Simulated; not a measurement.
# How Cu34Fe29Al37 (at. %) changes with quench rate

Does a slower quench leave a cell of lower energy?

Computed with an electronic-structure code: Kohn-Sham DFT, LDA, PAW (set soft_2). Every run is a single point, with the atoms held where the recipe put them (cutoff of the plane-wave runs 420 eV, fermi-dirac smearing of 0.1 eV, spin polarised).

First member: 73 atoms (25 Cu, 21 Fe, 27 Al) placed at random at 5.2 g/cm³, melted at 2000 K for 10 ps at fixed volume with the MEAM Al-Si-Mg-Cu-Fe potential (Jelinek et al., Phys. Rev. B 85, 245102 (2012)). Quenched from 2000 K to 300 K at 10 K/ps and zero pressure, held 5 ps, then minimised at fixed cell.

Last member: 73 atoms (25 Cu, 21 Fe, 27 Al) placed at random at 5.2 g/cm³, melted at 2000 K for 10 ps at fixed volume with the MEAM Al-Si-Mg-Cu-Fe potential (Jelinek et al., Phys. Rev. B 85, 245102 (2012)). Quenched from 2000 K to 300 K at 1000 K/ps and zero pressure, held 5 ps, then minimised at fixed cell.

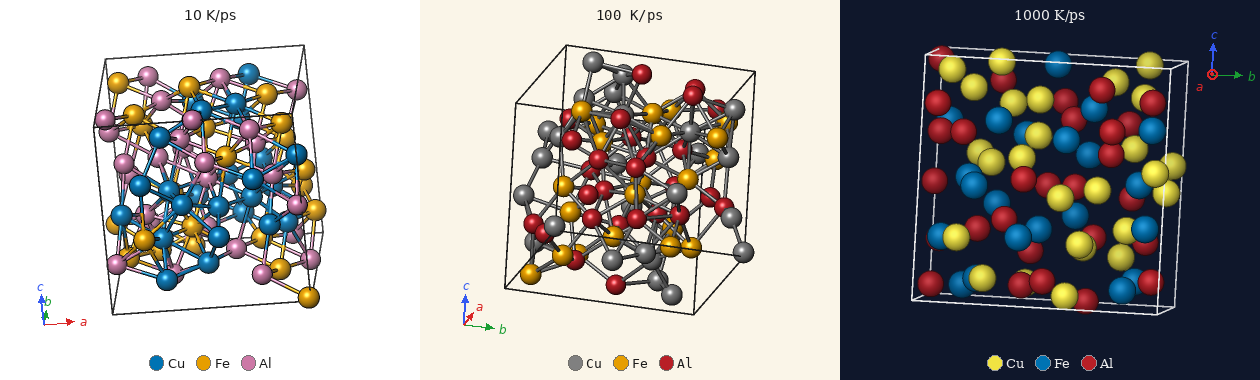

Three members of the series, labelled by quench rate. Some periodic images of atoms are drawn too. Bonds to atoms that aren't drawn are left out.

The members:

```
quench rate (K/ps)  reduced formula  atoms  valence electrons  k-mesh        basis  density (g/cm³)
                10     Al27Fe21Cu25     73                892   2×2×2  plane waves             5.61
                30     Al27Fe21Cu25     73                892   2×2×2  plane waves             5.52
               100     Al27Fe21Cu25     73                892   2×2×2  plane waves             5.46
               300     Al27Fe21Cu25     73                892   2×2×2  plane waves             5.39
              1000     Al27Fe21Cu25     73                892   2×2×2  plane waves             5.44
```

Each cell is one sample from a classical run, so sample-to-sample scatter enters every column.

The input of the first member, without its atom lines; other members have their own cell and atoms, and may differ in mesh, basis and outputs:

```yaml
crystal:
  lattice:
    - [10.10745, 0.0, 0.0]
    - [0.0, 10.10745, 0.0]
    - [0.0, 0.0, 10.10745]
  atoms:
    [... 73 lines ...]
magnetization:
  spin_polarized: true
kpoints:
  mp_grid: { grid: [2, 2, 2] }
hamiltonian:
  xc: lda
scf:
  occupations: { method: fermi_dirac, width: 0.1 }
output:
  forces: true
  stress: true
  populations: true
  dos:
    method: { smearing: { sigma: 0.15 } }
    de: 0.1
    projected: { site_lists: { Al: [Al], Cu: [Cu], Fe: [Fe] } }
  eigenvalues: true
  write_density: true
  write_potential: true
  volumetric_format: npy
```

Q: What do these runs give, and what do they cost?

Results:

```
quench rate (K/ps)  energy less the first member's (meV/atom)  pressure (GPa)  r.m.s. force (eV/Å)  moment (μB)
                10                                        0.0           -15.9                0.271         36.5
                30                                       91.8           -14.1                0.334         39.3
               100                                      140.9           -13.2                0.316         41.2
               300                                      133.3           -13.9                0.305         39.3
              1000                                      157.8           -13.6                0.351         40.6
```

Bonds in each cell, which the recipe sets and DFT didn't move; cutoffs follow each cell's own g(r) within set bounds (mean length in Å, and neighbours of the second kind about the first):

```
quench rate (K/ps)  Al-Fe length  Al-Fe count
                10         2.601         4.82
                30         2.588         4.22
               100             -            -
               300             -            -
              1000         2.585         4.00
```

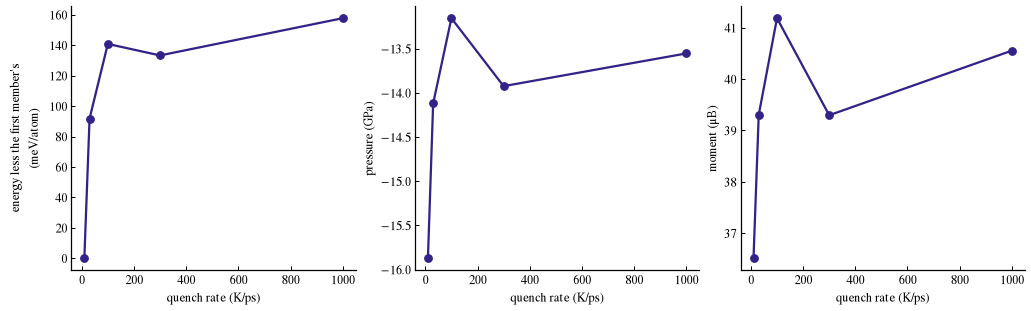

Results against quench rate.

Cost:

```
quench rate (K/ps)  atoms        basis  k-mesh  SCF cycles     time  host memory (GiB)                                          hardware
                10     73  plane waves   2×2×2          30   13 min                 11                      8 threads of Arm Neoverse V1
                30     73  plane waves   2×2×2          30   14 min                 11                      8 threads of Arm Neoverse V1
               100     73  plane waves   2×2×2          29   13 min                 11                      8 threads of Arm Neoverse V1
               300     73  plane waves   2×2×2          30    8 min                 11  8 threads of Intel Xeon 6975P-C (Granite Rapids)
              1000     73  plane waves   2×2×2          27  7.1 min                 11  8 threads of Intel Xeon 6975P-C (Granite Rapids)
```

Times include the outputs that each run asked for, on hosts shared with other jobs.

The energy against the first member is lowest at 10 K/ps (0.0 meV/atom) and highest at 1000 K/ps (157.8 meV/atom), rising overall but not at every step; each member is a single configuration. The slowest quench gives the lowest energy. The pressure is lowest at 10 K/ps (-16 GPa) and highest at 100 K/ps (-13 GPa). The cells differ in volume and aren't at zero pressure, which adds to their energy differences. The cells at 10, 30 and 1000 K/ps partly crystallised in the classical run, so the series mixes kinds of structure.

Caveats: The network of bonds at the start is that of the classical potential that made the cell, and needn't be the one that DFT or experiment would give. The cells aren't relaxed by DFT, which could reorder their energies. The starting order of the moments was set by the recipe and needn't be the real material's. Even the slowest of these quenches is many orders faster than a laboratory quench. The classical runs held zero pressure, yet DFT finds pressures over 8 GPa in size in some cells, from the potential's density and bond lengths or from this functional's own volume.

[Logs are printed without paths, hosts, clocks, repeated set-up lines and the standing remarks that a program may print on its own settings, such as how far it seeks lower states.]

[Hosts, paths, dates, database ids (printed as entryN), source tags and the programs' standing remarks are cut or masked in the printed files.]
